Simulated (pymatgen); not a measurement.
# Two forms of K₅As₄ told apart by their powder lines

K₅As₄ is shown here in two structures: monoclinic Cm with a = 11.669 Å, b = 5.184 Å, c = 10.413 Å and β = 112.7°, and triclinic P1̄ with a = 6.242 Å, b = 6.490 Å, c = 8.016 Å, α = 71.9°, β = 88.0° and γ = 89.9°; both cells were computed by DFT. Both X-ray powder patterns were calculated from the crystal structure from 1° to 20° for X-rays of 1.2398 Å (kinematic theory, neutral, spherical atoms, B factors of 1.1 to 1.3 Å²). Lines under 2 % of the strongest are left out.

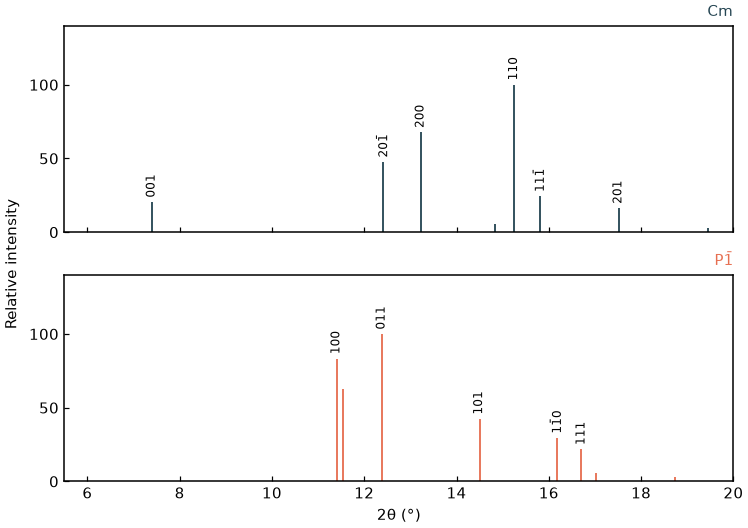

A line at 15.26° (100 %) points to Cm: P1̄ has none within 0.6° of it. A line at 11.41° (83 %) points to P1̄: Cm has none within 0.6° of it. The Cm form takes 32.3 Å³ an atom, the P1̄ form 34.3 Å³. The simulation doesn't tell which of the two is stable.

Wall times of the underlying runs (pymatgen, X-ray powder pattern, K5As4): 2 runs, 1.2 s each, on 1 thread of Arm Neoverse V2, shared host.
